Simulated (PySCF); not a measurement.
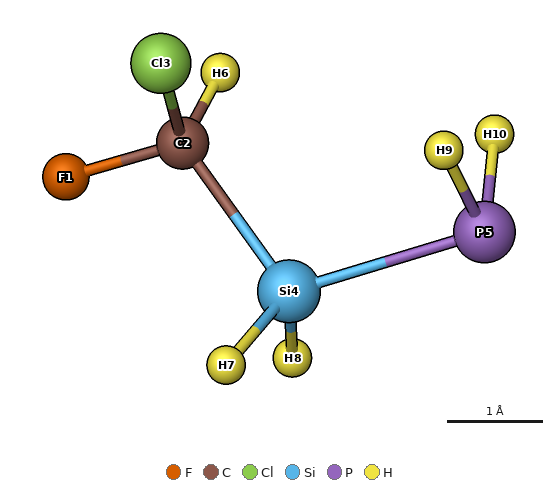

The structure as given in the input (ball-and-stick view, seen at a tilt; atoms are numbered from 1 in the order of the input).

# Run report: CH5ClFPSi, property calculation

The run: property calculation of CH5ClFPSi. Method and program: PBE/6-31G*, RKS (PySCF 2.14.0).

The geometry comes from this level: GFN2-xTB.

### Input (job.py)
```python
import numpy
from pyscf import gto, scf, dft, lo

system = gto.M(
    atom='''
F       -0.327190      -1.922190       1.532570
C       -0.049300      -0.655700       1.114720
Cl       1.652660      -0.296500       1.527440
Si      -0.272700      -0.483840      -0.807370
P        0.036630       1.640540      -1.441000
H       -0.667340       0.012510       1.722530
H        0.722270      -1.369520      -1.403950
H       -1.645180      -0.914460      -1.082090
H        1.238210       1.796810      -0.769470
H       -0.688050       2.192340      -0.393380
''',
    verbose=4,
    basis='6-31g*',
    charge=0,
    max_memory=1860,
)

mf = dft.RKS(system, xc='pbe')
mf.conv_tol = 1e-10
mf.grids.level = 8
mf.kernel()
if not mf.converged:
    mf = mf.newton().run(mf.mo_coeff, mf.mo_occ)

energy = mf.e_tot
print(f'total energy: {energy:.8f} hartree')
dip = mf.dip_moment()
pop, q = mf.mulliken_pop()
quad = mf.quad_moment()
occ = mf.mo_coeff[:, mf.mo_occ > 0]
iaos = lo.vec_lowdin(lo.iao.iao(system, occ), mf.get_ovlp())
c = iaos.T @ mf.get_ovlp() @ occ
pop_iao, q_iao = scf.hf.mulliken_pop(lo.iao.reference_mol(system), (c * mf.mo_occ[mf.mo_occ > 0]) @ c.T, numpy.eye(c.shape[0]), verbose=0)
print('IAO charges', numpy.round(q_iao, 4))
```

Run as:
```bash
OMP_NUM_THREADS=1 python job.py
```

### Output
```
PySCF version 2.14.0

[INPUT] num. atoms = 10
[INPUT] num. electrons = 66
[INPUT] charge = 0
[INPUT] spin (= nelec alpha-beta = 2S) = 0
[INPUT] symmetry False subgroup None
[INPUT] Mole.unit = angstrom
[INPUT] Symbol           X                Y                Z      unit          X                Y                Z       unit  Magmom
[INPUT]  1 F     -0.327190000000  -1.922190000000   1.532570000000 AA   -0.618299490696  -3.632412659378   2.896137566725 Bohr   0.0
[INPUT]  2 C     -0.049300000000  -0.655700000000   1.114720000000 AA   -0.093163497941  -1.239093419877   2.106515505575 Bohr   0.0
[INPUT]  3 Cl     1.652660000000  -0.296500000000   1.527440000000 AA    3.123074777024  -0.560303795934   2.886443271706 Bohr   0.0
[INPUT]  4 Si    -0.272700000000  -0.483840000000  -0.807370000000 AA   -0.515328314169  -0.914325088110  -1.525708181190 Bohr   0.0
[INPUT]  5 P      0.036630000000   1.640540000000  -1.441000000000 AA    0.069220667943   3.100171296394  -2.723095345498 Bohr   0.0
[INPUT]  6 H     -0.667340000000   0.012510000000   1.722530000000 AA   -1.261089831967   0.023640473818   3.255109941347 Bohr   0.0
[INPUT]  7 H      0.722270000000  -1.369520000000  -1.403950000000 AA    1.364892487990  -2.588017722114  -2.653080992583 Bohr   0.0
[INPUT]  8 H     -1.645180000000  -0.914460000000  -1.082090000000 AA   -3.108939625612  -1.728078951870  -2.044853742131 Bohr   0.0
[INPUT]  9 H      1.238210000000   1.796810000000  -0.769470000000 AA    2.339877784698   3.395478797880  -1.454087561069 Bohr   0.0
[INPUT] 10 H     -0.688050000000   2.192340000000  -0.393380000000 AA   -1.300226060007   4.142922171929  -0.743380462881 Bohr   0.0

nuclear repulsion = 352.370997649036
number of shells = 46
number of NR pGTOs = 227
number of NR cGTOs = 92
basis = 6-31g*
ecp = {}

******** <class 'pyscf.dft.rks.RKS'> ********
method = RKS
initial guess = minao
damping factor = 0
level_shift factor = 0
DIIS = <class 'pyscf.scf.diis.CDIIS'>
diis_start_cycle = 1
diis_space = 8
diis_damp = 0
SCF conv_tol = 1e-10
SCF conv_tol_grad = None
SCF max_cycles = 50
direct_scf = True
direct_scf_tol = 1e-13
XC library pyscf.dft.libxc version 7.0.0
    S. Lehtola, C. Steigemann, M. J.T. Oliveira, and M. A.L. Marques.,  SoftwareX 7, 1–5 (2018)
XC functionals = pbe
    J. P. Perdew, K. Burke, and M. Ernzerhof.,  Phys. Rev. Lett. 77, 3865 (1996)
    J. P. Perdew, K. Burke, and M. Ernzerhof.,  Phys. Rev. Lett. 78, 1396 (1997)
    J. P. Perdew, K. Burke, and M. Ernzerhof.,  Phys. Rev. Lett. 77, 3865 (1996)
    J. P. Perdew, K. Burke, and M. Ernzerhof.,  Phys. Rev. Lett. 78, 1396 (1997)
radial grids:
    Treutler-Ahlrichs [JCP 102, 346 (1995); DOI:10.1063/1.469408] (M4) radial grids

becke partition: Becke, JCP 88, 2547 (1988); DOI:10.1063/1.454033
pruning grids: <function nwchem_prune>
grids dens level: 8
symmetrized grids: False
atomic radii adjust function: <function treutler_atomic_radii_adjust>
small_rho_cutoff = 0
Set gradient conv threshold to 1e-05
Initial guess from minao.
tot grids = 826792
init E= -1231.52618213058
  HOMO = -0.277688641625454  LUMO = -0.0527348023548768  gap/eV = 6.12131
cycle= 1 E= -1231.21697119959  delta_E= 0.309  |g|= 0.499  |ddm|= 2.96
  HOMO = -0.198356829660509  LUMO = -0.0283511612866443  gap/eV = 4.62609
cycle= 2 E= -1231.09694126035  delta_E= 0.12  |g|= 0.983  |ddm|= 1.22
  HOMO = -0.224110827365589  LUMO = -0.017207206043325  gap/eV = 5.63013
cycle= 3 E= -1231.26283821942  delta_E= -0.166  |g|= 0.0993  |ddm|= 0.793
  HOMO = -0.235418333749401  LUMO = -0.0279138960065661  gap/eV = 5.64648
cycle= 4 E= -1231.26529161258  delta_E= -0.00245  |g|= 0.0273  |ddm|= 0.159
  HOMO = -0.234233047031724  LUMO = -0.0270901925608351  gap/eV = 5.63664
cycle= 5 E= -1231.2655072269  delta_E= -0.000216  |g|= 0.00898  |ddm|= 0.0523
  HOMO = -0.233955748528542  LUMO = -0.0263840597053426  gap/eV = 5.64831
cycle= 6 E= -1231.26553178311  delta_E= -2.46e-05  |g|= 0.00394  |ddm|= 0.0173
  HOMO = -0.234059648494129  LUMO = -0.0265344810047154  gap/eV = 5.64705
cycle= 7 E= -1231.26553572078  delta_E= -3.94e-06  |g|= 0.000622  |ddm|= 0.00472
  HOMO = -0.234061844328043  LUMO = -0.0265526736000439  gap/eV = 5.64661
cycle= 8 E= -1231.26553584204  delta_E= -1.21e-07  |g|= 0.00017  |ddm|= 0.00107
  HOMO = -0.234057818042352  LUMO = -0.0265452587428316  gap/eV = 5.64670
cycle= 9 E= -1231.26553585137  delta_E= -9.33e-09  |g|= 2.86e-05  |ddm|= 0.000272
  HOMO = -0.234057173027811  LUMO = -0.0265466837408019  gap/eV = 5.64665
cycle= 10 E= -1231.26553585164  delta_E= -2.69e-10  |g|= 6.93e-06  |ddm|= 5.49e-05
  HOMO = -0.234057640123246  LUMO = -0.0265463979692551  gap/eV = 5.64667
cycle= 11 E= -1231.26553585164  delta_E= -7.28e-12  |g|= 3.83e-06  |ddm|= 1.89e-05
  HOMO = -0.234057397966484  LUMO = -0.0265466687673288  gap/eV = 5.64665
```

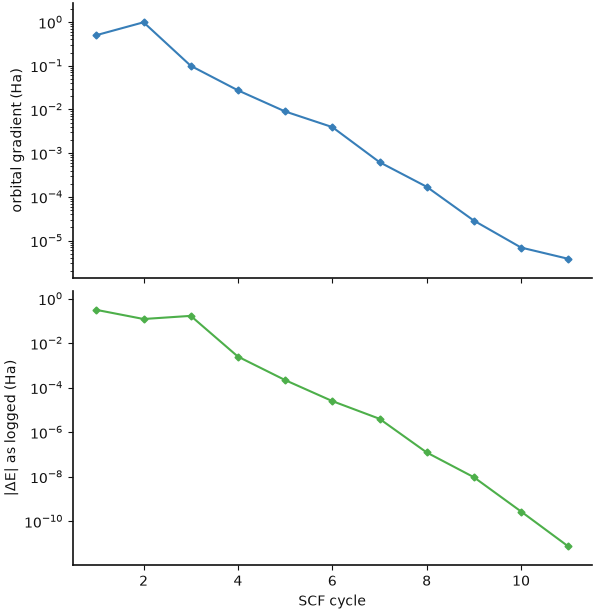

Convergence of the self-consistent field: orbital gradient and size of the energy change against the SCF cycle. The residual falls almost steadily, with no more than small rises.

```
Extra cycle  E= -1231.26553585165  delta_E= -2.73e-12  |g|= 5.26e-06  |ddm|= 1.54e-05
converged SCF energy = -1231.26553585165
total energy: -1231.26553585 hartree
Dipole moment(X, Y, Z, Debye): -1.08330,  0.77490, -0.01307
 ** Mulliken pop  **
pop of  0 F 1s            1.99719
pop of  0 F 2s            0.93629
pop of  0 F 3s            1.03270
pop of  0 F 2px           1.16755
pop of  0 F 2py           0.96108
pop of  0 F 2pz           1.16453
pop of  0 F 3px           0.71546
pop of  0 F 3py           0.55228
pop of  0 F 3pz           0.70764
pop of  0 F 3dxy          0.00404
pop of  0 F 3dyz          0.00477
pop of  0 F 3dz^2         0.00251
pop of  0 F 3dxz          0.00056
pop of  0 F 3dx2-y2       0.00493
pop of  1 C 1s            1.99638
pop of  1 C 2s            0.69143
pop of  1 C 3s            0.62176
pop of  1 C 2px           0.59085
pop of  1 C 2py           0.56738
pop of  1 C 2pz           0.76223
pop of  1 C 3px           0.26309
pop of  1 C 3py           0.17251
pop of  1 C 3pz           0.35392
pop of  1 C 3dxy          0.01893
pop of  1 C 3dyz          0.01729
pop of  1 C 3dz^2         0.00968
pop of  1 C 3dxz          0.00853
pop of  1 C 3dx2-y2       0.01827
pop of  2 Cl 1s           1.99967
pop of  2 Cl 2s           1.99654
pop of  2 Cl 3s           1.41792
pop of  2 Cl 4s           0.52668
pop of  2 Cl 2px          1.98814
pop of  2 Cl 2py          1.99152
pop of  2 Cl 2pz          1.99139
pop of  2 Cl 3px          1.00780
pop of  2 Cl 3py          1.29954
pop of  2 Cl 3pz          1.29674
pop of  2 Cl 4px          0.27184
pop of  2 Cl 4py          0.62187
pop of  2 Cl 4pz          0.61390
pop of  2 Cl 3dxy         0.00482
pop of  2 Cl 3dyz         0.00060
pop of  2 Cl 3dz^2        0.00401
pop of  2 Cl 3dxz         0.00747
pop of  2 Cl 3dx2-y2      0.00969
pop of  3 Si 1s           1.99966
pop of  3 Si 2s           1.99557
pop of  3 Si 3s           1.03423
pop of  3 Si 4s           0.25533
pop of  3 Si 2px          1.98686
pop of  3 Si 2py          1.98582
pop of  3 Si 2pz          1.98539
pop of  3 Si 3px          0.70254
pop of  3 Si 3py          0.66005
pop of  3 Si 3pz          0.60034
pop of  3 Si 4px          0.19477
pop of  3 Si 4py          0.10388
pop of  3 Si 4pz          0.09597
pop of  3 Si 3dxy         0.02923
pop of  3 Si 3dyz         0.02361
pop of  3 Si 3dz^2        0.04414
pop of  3 Si 3dxz         0.01869
pop of  3 Si 3dx2-y2      0.03006
pop of  4 P 1s            1.99964
pop of  4 P 2s            1.99789
pop of  4 P 3s            1.22481
pop of  4 P 4s            0.58989
pop of  4 P 2px           1.98780
pop of  4 P 2py           1.98777
pop of  4 P 2pz           1.98925
pop of  4 P 3px           0.76020
pop of  4 P 3py           0.79412
pop of  4 P 3pz           0.92427
pop of  4 P 4px           0.15547
pop of  4 P 4py           0.24972
pop of  4 P 4pz           0.45233
pop of  4 P 3dxy          0.00511
pop of  4 P 3dyz          0.01437
pop of  4 P 3dz^2         0.00918
pop of  4 P 3dxz          0.03476
pop of  4 P 3dx2-y2       0.01893
pop of  5 H 1s            0.52873
pop of  5 H 2s            0.27093
pop of  6 H 1s            0.50621
pop of  6 H 2s            0.48714
pop of  7 H 1s            0.50633
pop of  7 H 2s            0.50347
pop of  8 H 1s            0.50553
pop of  8 H 2s            0.41455
pop of  9 H 1s            0.50678
pop of  9 H 2s            0.43475
 ** Mulliken atomic charges  **
charge of    0F =     -0.25153
charge of    1C =     -0.09226
charge of    2Cl =     -0.05015
charge of    3Si =      0.25386
charge of    4P =     -0.19550
charge of    5H =      0.20034
charge of    6H =      0.00664
charge of    7H =     -0.00980
charge of    8H =      0.07992
charge of    9H =      0.05847
Traceless quadrupole moment (Debye*A):

IAO charges [-0.2527 -0.0882 -0.0926  0.5125 -0.0933  0.157  -0.0741 -0.0871  0.0151
  0.0034]
```

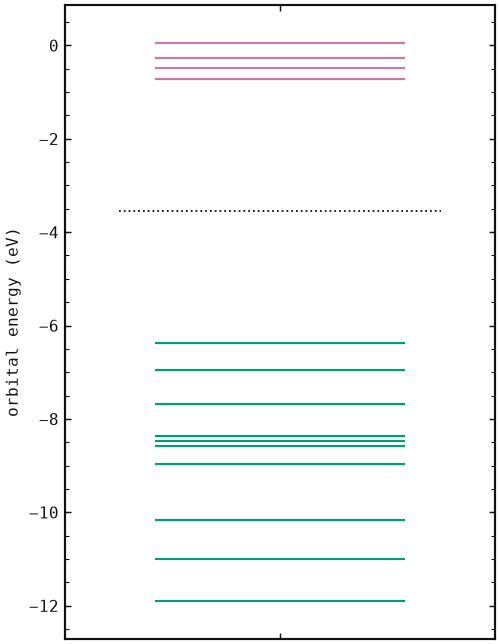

Orbital energies near the frontier; the dotted line parts filled from empty levels, and levels within 0.02 eV of each other stand side by side. Highest filled −6.37 eV, lowest empty −0.72 eV, 5.65 eV apart.

### Summary

- outcome: converged
- total energy: −1231.265536 hartree
- basis functions: 92
- HOMO: −6.37 eV
- LUMO: −0.72 eV
- dipole moment: 1.33 D
- hardware: 1 thread of Arm Neoverse V1, 24 GiB of memory available, shared host
- wall time: 71 s
- peak memory: 0.51 GiB
